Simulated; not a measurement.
# Where the states of a W(100) film live

A film of W (space group Im3̄m) with (100) faces, 8 atomic planes thick (a = 3.165 Å in the plane). Dots are coloured by the share of each state in the outer layers of the two faces and the vacuum beyond; lines join the levels by number. Computed with PBEsol (a plane-wave cutoff of 420 eV and 12 × 12 × 1 k-points). Zero is the Fermi level.

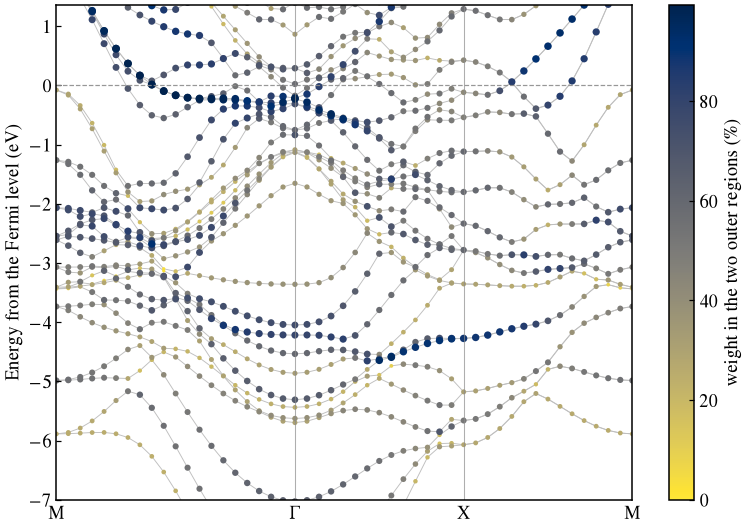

Of the levels at the labelled points, these lie mostly in the outer regions and hardly in the middle one:

| point | energy (eV) | weight in the two outer regions (%) | weight in the middle region (%) |
| --- | --- | --- | --- |
| Γ | −0.23 | 98 | 1 |
| X | −4.28 | 89 | 9 |

That is how surface states and resonances show up in a slab. With only 8 planes, though, a film level with a node in the middle can look much the same. For comparison, half of all levels shown have more than 52 % of their weight in the outer regions and more than 33 % in the middle one. In a film of 8 planes other surface states can reach the middle too and so miss this list.

Spin–orbit coupling is left out; with W it would split and shift some states.

The run (SCF, states at listed k-points and DOS, PBEsol, W, 8 atoms, k-mesh 12×12×1, cutoff 420 eV) took 24 s on 4 threads of Intel Xeon at 2.80GHz (Skylake/Cascade Lake), shared host.
